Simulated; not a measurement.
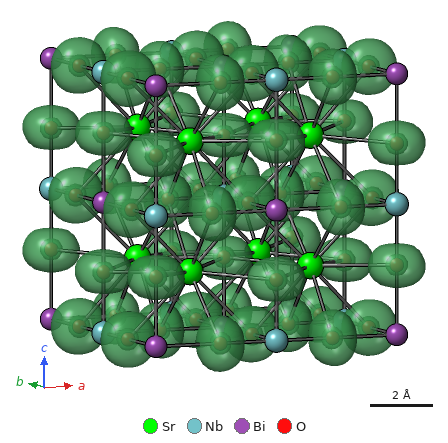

Sr₂NbBiO₆. Isosurface of the ELF at 0.7 (green), seen slightly off an axis. Only the valence region is drawn (cores and ρ < 0.01 e/Å³ removed). Sticks mark near contacts.

Space group Fm-3m; a structure from a database of computed crystals, not necessarily the ambient phase.

Theory: DFT PBE, plane waves, PAW.

Core electrons are frozen (PAW), and the valence fields are smoothed inside the atomic spheres.

```xyz
40
Lattice="8.6042 0.0000 0.0000 0.0000 8.6042 0.0000 0.0000 0.0000 8.6042" Properties=species:S:1:pos:R:3 pbc="T T T"
Sr    2.1510    2.1510    2.1510
Sr    6.4531    6.4531    2.1510
Sr    6.4531    2.1510    6.4531
Sr    2.1510    6.4531    6.4531
Sr    6.4531    2.1510    2.1510
Sr    2.1510    6.4531    2.1510
Sr    2.1510    2.1510    6.4531
Sr    6.4531    6.4531    6.4531
Nb    4.3021    0.0000    0.0000
Nb    0.0000    4.3021    0.0000
Nb    0.0000    0.0000    4.3021
Nb    4.3021    4.3021    4.3021
Bi    0.0000    0.0000    0.0000
Bi    4.3021    4.3021    0.0000
Bi    4.3021    0.0000    4.3021
Bi    0.0000    4.3021    4.3021
O     2.2977    0.0000    0.0000
O     6.5998    4.3021    0.0000
O     6.5998    0.0000    4.3021
O     2.2977    4.3021    4.3021
O     6.3064    0.0000    0.0000
O     2.0043    4.3021    0.0000
O     2.0043    0.0000    4.3021
O     6.3064    4.3021    4.3021
O     0.0000    2.2977    0.0000
O     4.3021    6.5998    0.0000
O     4.3021    2.2977    4.3021
O     0.0000    6.5998    4.3021
O     4.3021    2.0043    0.0000
O     0.0000    6.3064    0.0000
O     0.0000    2.0043    4.3021
O     4.3021    6.3064    4.3021
O     0.0000    0.0000    2.2977
O     4.3021    4.3021    2.2977
O     4.3021    0.0000    6.5998
O     0.0000    4.3021    6.5998
O     4.3021    0.0000    2.0043
O     0.0000    4.3021    2.0043
O     0.0000    0.0000    6.3064
O     4.3021    4.3021    6.3064
```

Identify the bonds, lone pairs and shells in this picture.

Answer. The surface consists of 24 regions wrapped around O (the valence shell of each), counted in one cell of 40 atoms. Regions shared between cells count once. Along the contacts the grid gives the following. Nb–O (2.00 Å): the ELF peaks at about 0.80 in the valence shell of O, 0.6 Å from its nucleus, and drops to about 0.25 between the two atoms: no localised pair shows between them. Bi–O (2.30 Å): the ELF is about 0.20 at the midpoint: no shared electron pair shows on this line.

Does the calculation make it a metal, or give it a gap?

Answer. It is gapped, with a Kohn–Sham gap of 1.8 eV on the k-point mesh (the band edges may lie off the mesh, which would make the gap smaller).

The run behind this (10 atoms in its input) needed 4.9 s of wall time on one thread of Arm Neoverse V2. The host was shared, and the program was a development build.
